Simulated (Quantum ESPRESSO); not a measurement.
# Structure of ZnS₂

ZnS₂ in the cubic space group Pa3̄, a = 5.997 Å. The picture shows the structure after relaxing cell and atoms with PBE in Quantum ESPRESSO.

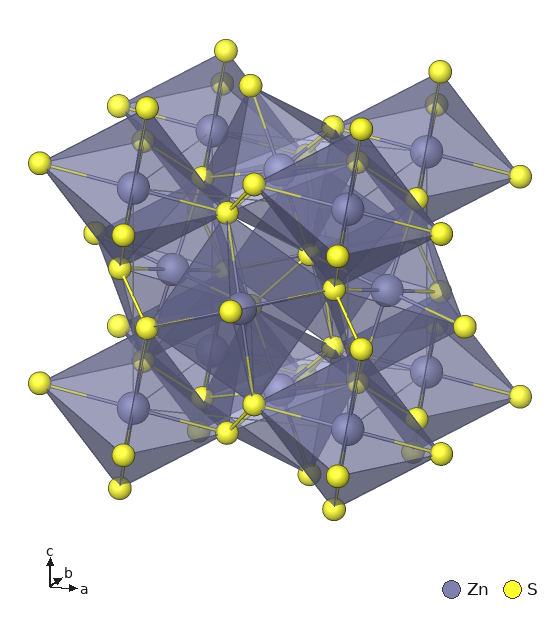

The Zn atoms sit inside the shaded polyhedra. The frame is the conventional cell. Atoms beyond the cell are drawn where they complete the neighbours of those inside.

Around each Zn lie six S, at the corners of an octahedron, 2.54 Å away. The ZnS₆ octahedra share corners with one another. Each S is bound to one S and three Zn. Taken together, the bonds run through the whole crystal in three dimensions.

The conventional cell holds 4 formula units in 215.6 Å³, which makes a density of 3.99 g/cm³. The run says nothing on whether this crystal structure is the stable one.

Measured cost: 5.4 min on 4 MPI ranks of Arm Neoverse V1, shared host (Quantum ESPRESSO's pw.x, cell relaxation, PBE, ZnS2, 12 atoms, k-mesh 4×4×4, cutoff 612.3 eV).

[This study's Quantum ESPRESSO runs used version 7.5.]
